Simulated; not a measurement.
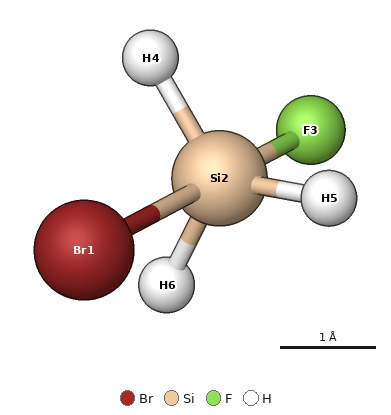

Figure 1. The starting structure (ball-and-stick view, seen at a tilt; atoms are numbered from 1 in the order of the input).

**Geometry relaxation of SiH₃BrF (charge −1)**

The run: geometry relaxation of SiH₃BrF, charge −1. Method and program: RKS PBE-D4/def2-SVPD.

Figures and captions count atoms from 1; the log counts them from 0 in places.

Output
```
Functional definition: PBE
  name "PBE"
  cite "Perdew, Burke & Ernzerhof, Phys. Rev. Lett. 77, 3865 (1996) doi:10.1103/PhysRevLett.77.3865"
  parent pbe
  parameter kappa = 0.804
  parameter beta = 0.06672455060314922
  exchange = pbe_x(kappa = kappa, mu = beta*pi^2/3)
  correlation = pbe_c(beta = beta)
1044 factors; their error is unknown
mean field evaluation 1: about -80662.3798 eV, gradient 2.4e1 eV
mean field evaluation 2: about -80661.3955 eV, gradient 3.6e1 eV
mean field evaluation 4: about -80663.5190 eV, gradient 1.4e0 eV
mean field evaluation 8: about -80663.4881 eV, gradient 1.2e-2 eV
mean field -80663.48811826 eV, -2964.3285126700 hartree, gradient 2.6e-5 eV, S^2 0.000000; 0 other end points of the search recorded, 0 dependent functions left out
the calculation of the forces begins
reference -80663.48816371 eV, -2964.3285143403 hartree; 31, 31 occupied and 81, 81 virtual orbitals, 1044 factors
relax step   1: F+E_penalty+E_count = -80663.60561931 eV  Δ(F+E_penalty+E_count) = +0.000e0 eV  max|allowed force component| = 1.595e0 eV/Å  Δτ_max = 0.0000 Å  (24 SCF iters, accepted)
these checks for a lower state are left out or cut short: starts, cluster_reference, orbital_swaps, neighbouring_geometries, increment
1044 factors; their error is unknown
mean field evaluation 16: about -80663.6772 eV, gradient 8.2e-2 eV
mean field -80663.64274516 eV, -2964.3341951038 hartree, gradient 1.2e-5 eV, S^2 0.000000; 0 other end points of the search recorded, 0 dependent functions left out
the calculation of the forces begins
reference -80663.64279134 eV, -2964.3341968010 hartree; 31, 31 occupied and 81, 81 virtual orbitals, 1044 factors
relax step   2: F+E_penalty+E_count = -80663.75835699 eV  Δ(F+E_penalty+E_count) = -1.527e-1 eV  max|allowed force component| = 6.927e-1 eV/Å  Δτ_max = 0.0719 Å  (29 SCF iters, accepted)
these checks for a lower state are left out or cut short: starts, cluster_reference, orbital_swaps, neighbouring_geometries, increment
1044 factors; their error is unknown
mean field -80663.67163999 eV, -2964.3352569692 hartree, gradient 1.7e-5 eV, S^2 0.000000; 0 other end points of the search recorded, 0 dependent functions left out
the calculation of the forces begins
reference -80663.67168651 eV, -2964.3352586787 hartree; 31, 31 occupied and 81, 81 virtual orbitals, 1044 factors
relax step   3: F+E_penalty+E_count = -80663.78537026 eV  Δ(F+E_penalty+E_count) = -2.701e-2 eV  max|allowed force component| = 2.113e-1 eV/Å  Δτ_max = 0.0697 Å  (28 SCF iters, accepted)
these checks for a lower state are left out or cut short: starts, cluster_reference, orbital_swaps, neighbouring_geometries, increment
1044 factors; their error is unknown
mean field evaluation 32: about -80663.6746 eV, gradient 1.8e-5 eV
mean field -80663.67457878 eV, -2964.3353649676 hartree, gradient 1.1e-5 eV, S^2 0.000000; 0 other end points of the search recorded, 0 dependent functions left out
the calculation of the forces begins
reference -80663.67462536 eV, -2964.3353666797 hartree; 31, 31 occupied and 81, 81 virtual orbitals, 1044 factors
relax step   4: F+E_penalty+E_count = -80663.78767699 eV  Δ(F+E_penalty+E_count) = -2.307e-3 eV  max|allowed force component| = 3.208e-2 eV/Å  Δτ_max = 0.0225 Å  (28 SCF iters, accepted)
these checks for a lower state are left out or cut short: starts, cluster_reference, orbital_swaps, neighbouring_geometries, increment
1044 factors; their error is unknown
mean field -80663.67451805 eV, -2964.3353627358 hartree, gradient 8.8e-6 eV, S^2 0.000000; 0 other end points of the search recorded, 0 dependent functions left out
the calculation of the forces begins
reference -80663.67456462 eV, -2964.3353644472 hartree; 31, 31 occupied and 81, 81 virtual orbitals, 1044 factors
relax step   5: F+E_penalty+E_count = -80663.78772810 eV  Δ(F+E_penalty+E_count) = -5.110e-5 eV  max|allowed force component| = 2.113e-3 eV/Å  Δτ_max = 0.0033 Å  (30 SCF iters, accepted)
```

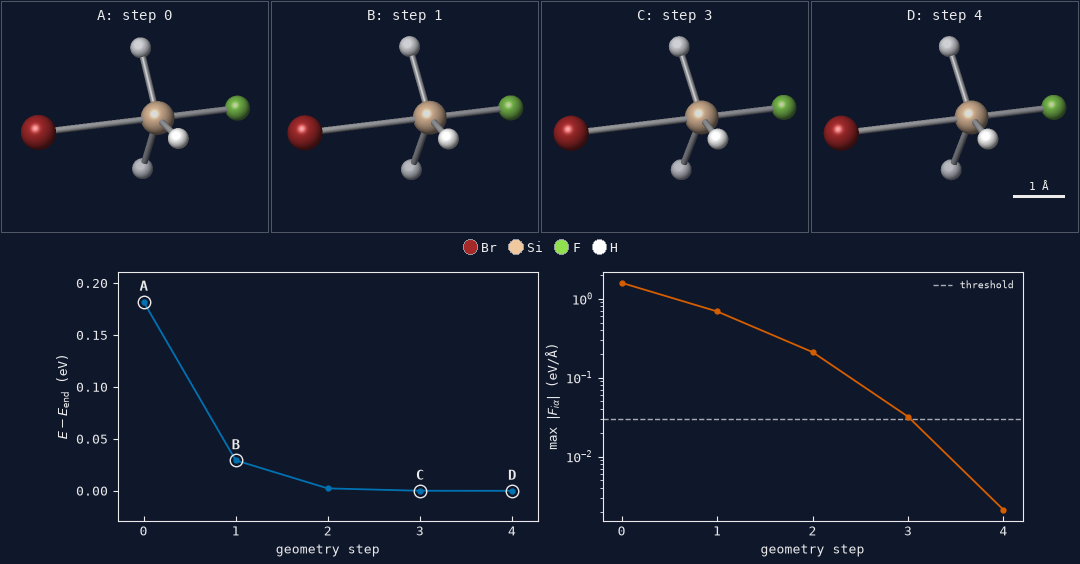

Figure 2. Frames of the relaxation (ball-and-stick view, seen at a tilt) above the curves, on which the letters mark them (the first geometry is step 0 here and step 1 in the log).

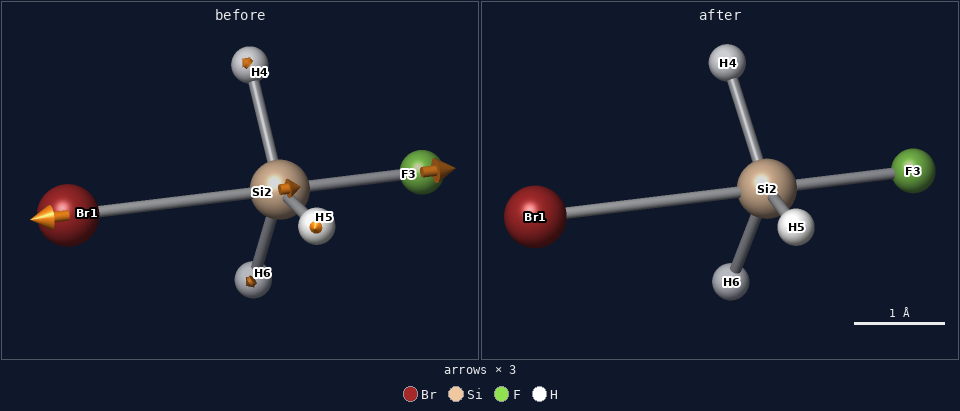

Figure 3. Before (left) and after (right) the relaxation, at one scale (ball-and-stick view, seen at a tilt). The orange arrows give the displacements, magnified 3 times. Br1 moves most after the best rigid fit: 0.15 Å. Largest moves by element: Br 0.15 Å, F 0.14 Å, Si 0.08 Å, H 0.04 Å. Distances before and after: Br1–Si2 2.528 → 2.761 Å, Si2–F3 1.693 → 1.746 Å, Si2–H4 1.463 → 1.498 Å. Among the angles that change: Br1–Si2–H4 87.0° → 82.9°, F3–Si2–H4 93.0° → 97.1°. After 4 geometry steps the energy has fallen by 0.182 eV. The largest force component goes from 1.6 to 0.0021 eV/Å. (Atoms are counted from 1 in the order of the input.)

```
1044 factors; their error is unknown
mean field -80663.67451805 eV, -2964.3353627358 hartree, gradient 9.0e-6 eV, S^2 0.000000; 1 other end points of the search recorded, 0 dependent functions left out
the calculation of the forces begins
reference -80663.67456462 eV, -2964.3353644472 hartree; 31, 31 occupied and 81, 81 virtual orbitals, 1044 factors
Total energy: -80663.78777467 eV, -2964.3395248399 hartree
Atom 0 at    -0.380831    -0.826050    -2.328114 Å, force    -0.000105    -0.000331    -0.000861 eV/Å
Atom 1 at     0.039903     0.086464     0.243720 Å, force    -0.000579    -0.000569    -0.002113 eV/Å
Atom 2 at     0.305849     0.663479     1.869863 Å, force     0.000203     0.000210     0.000769 eV/Å
Atom 3 at    -1.434248     0.349631     0.192977 Å, force    -0.000371     0.000330     0.000777 eV/Å
Atom 4 at     0.507922    -1.319190     0.467425 Å, force     0.000339    -0.000200     0.000870 eV/Å
Atom 5 at     0.961504     1.045666    -0.445870 Å, force     0.000513     0.000560     0.000558 eV/Å
Dipole moment:    -0.005050    -0.011018    -0.031011 e Å
```

Trajectory as extended XYZ (Å, eV, eV/Å), 5 frames, from step=1 to step=5
```
6
Properties=species:S:1:pos:R:3:forces:R:3 step=1 energy=-80663.60562
Br   -0.3567   -0.7811   -2.1873   -0.1058  -0.2185  -0.6477
Si    0.0283    0.0607    0.1651   -0.1226  -0.1408  -0.3322
F     0.2851    0.6164    1.7438    0.2676   0.5684   1.5954
H    -1.4039    0.3529    0.2140   -0.8131   0.1084  -0.1422
H     0.5003   -1.2850    0.4775    0.2576  -0.8375   0.0320
H     0.9470    1.0361   -0.4131    0.5163   0.5199  -0.5053
6
Properties=species:S:1:pos:R:3:forces:R:3 step=2 energy=-80663.75836
Br   -0.3676   -0.7945   -2.2555   -0.0435  -0.1026  -0.2557
Si    0.0341    0.0714    0.2088   -0.0610  -0.0530  -0.2645
F     0.2972    0.6450    1.8086    0.1111   0.2388   0.6927
H    -1.4332    0.3505    0.2001   -0.1481   0.0045  -0.0415
H     0.5091   -1.3171    0.4784    0.0431  -0.1765  -0.0211
H     0.9606    1.0446   -0.4405    0.0984   0.0889  -0.1099
6
Properties=species:S:1:pos:R:3:forces:R:3 step=3 energy=-80663.78537
Br   -0.3776   -0.8207   -2.3099   -0.0093  -0.0187  -0.0578
Si    0.0385    0.0839    0.2345    0.0306   0.0550   0.1903
F     0.3072    0.6638    1.8750   -0.0349  -0.0695  -0.2113
H    -1.4354    0.3484    0.1882    0.0001   0.0127   0.0273
H     0.5067   -1.3209    0.4630    0.0066   0.0082   0.0254
H     0.9608    1.0454   -0.4508    0.0068   0.0121   0.0261
6
Properties=species:S:1:pos:R:3:forces:R:3 step=4 energy=-80663.78768
Br   -0.3812   -0.8272   -2.3311    0.0008   0.0021   0.0055
Si    0.0403    0.0874    0.2464   -0.0046  -0.0115  -0.0321
F     0.3061    0.6637    1.8708    0.0032   0.0076   0.0212
H    -1.4339    0.3496    0.1928   -0.0007   0.0008   0.0019
H     0.5077   -1.3188    0.4671    0.0005  -0.0002   0.0021
H     0.9611    1.0453   -0.4459    0.0008   0.0012   0.0014
6
Properties=species:S:1:pos:R:3:forces:R:3 step=5 energy=-80663.78773
Br   -0.3808   -0.8260   -2.3281   -0.0001  -0.0003  -0.0009
Si    0.0399    0.0865    0.2437   -0.0006  -0.0006  -0.0021
F     0.3058    0.6635    1.8699    0.0002   0.0002   0.0008
H    -1.4342    0.3496    0.1930   -0.0004   0.0003   0.0008
H     0.5079   -1.3192    0.4674    0.0003  -0.0002   0.0009
H     0.9615    1.0457   -0.4459    0.0005   0.0006   0.0006
```

This output came from the following input.

The input
```yaml
crystal:
  periodic: [false, false, false]
  atoms:
    - {symbol: Br, position_ang: [-0.356700, -0.781100, -2.187300]}
    - {symbol: Si, position_ang: [0.028300, 0.060700, 0.165100]}
    - {symbol: F, position_ang: [0.285100, 0.616400, 1.743800]}
    - {symbol: H, position_ang: [-1.403900, 0.352900, 0.214000]}
    - {symbol: H, position_ang: [0.500300, -1.285000, 0.477500]}
    - {symbol: H, position_ang: [0.947000, 1.036100, -0.413100]}
basis:
  gaussian: {orbitals: def2-SVPD}
total_charge: -1
hamiltonian: {xc: pbe, dispersion: d4}
relax: {f_tol: 0.03, max_steps: 250}
```

Command:
```bash
dft run in.yaml --threads 4 --pin off --events-out ev --progress --plain --max-ram 9574MiB
```

Key numbers

- outcome: converged
- total energy: −80663.7878 eV
- mean-field energy: −80663.6746 eV
- dispersion energy: −0.1132 eV
- SCF solution under orbital rotations: stable
- largest force (length of the vector) at the end: 0.002 eV/Å
- hardware: 4 threads of Intel Xeon, 31 GiB of memory available, shared host
- wall time: 3.6 s (CPU time 12 s)
- peak memory: 0.18 GiB
